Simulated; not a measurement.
# Al: vibrational heat capacity

Aluminum (Al), cubic, space group Fm3̄m (No. 225), with a = 3.979 Å. The phonons behind the curve were computed with LDA from force constants that density-functional perturbation theory gave on 4 × 4 × 4 wavevectors (a plane-wave cutoff of 599 eV and 16 × 16 × 16 k-points), at the computed lattice constants.

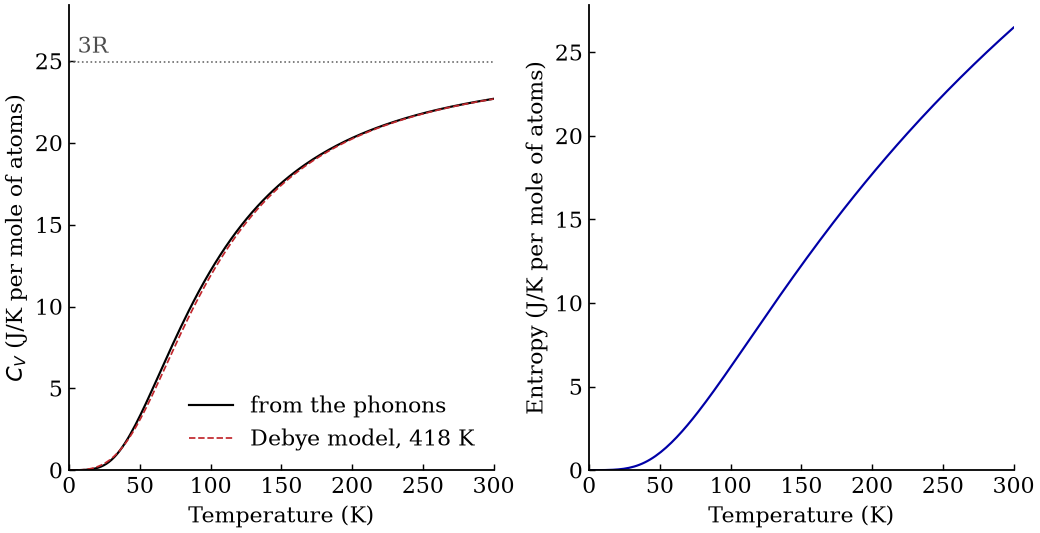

At 300 K the heat capacity is 22.7 J/K per mole of atoms, 91 % of the classical 3R = 24.9. Half of 3R is reached at 102 K and 90 % at 284 K. The highest phonon frequency is 337 cm⁻¹, which corresponds to 485 K: far below that temperature the stiffest modes are hardly excited. The dashed line is a Debye model with 418 K, taken from the second moment of the spectrum. It departs most near 73 K, where it is 0.4 J/K lower than the sum over the computed modes. The vibrational entropy at 300 K is 26.5 J/K per mole of atoms. All of this is harmonic, at constant volume.

Cost of the run (DFPT phonons, LDA, Al, 1 atom, k-mesh 16×16×16, cutoff 598.7 eV, q-mesh 4×4×4): 66 s of wall time on 4 threads of Arm Neoverse N1, shared host.
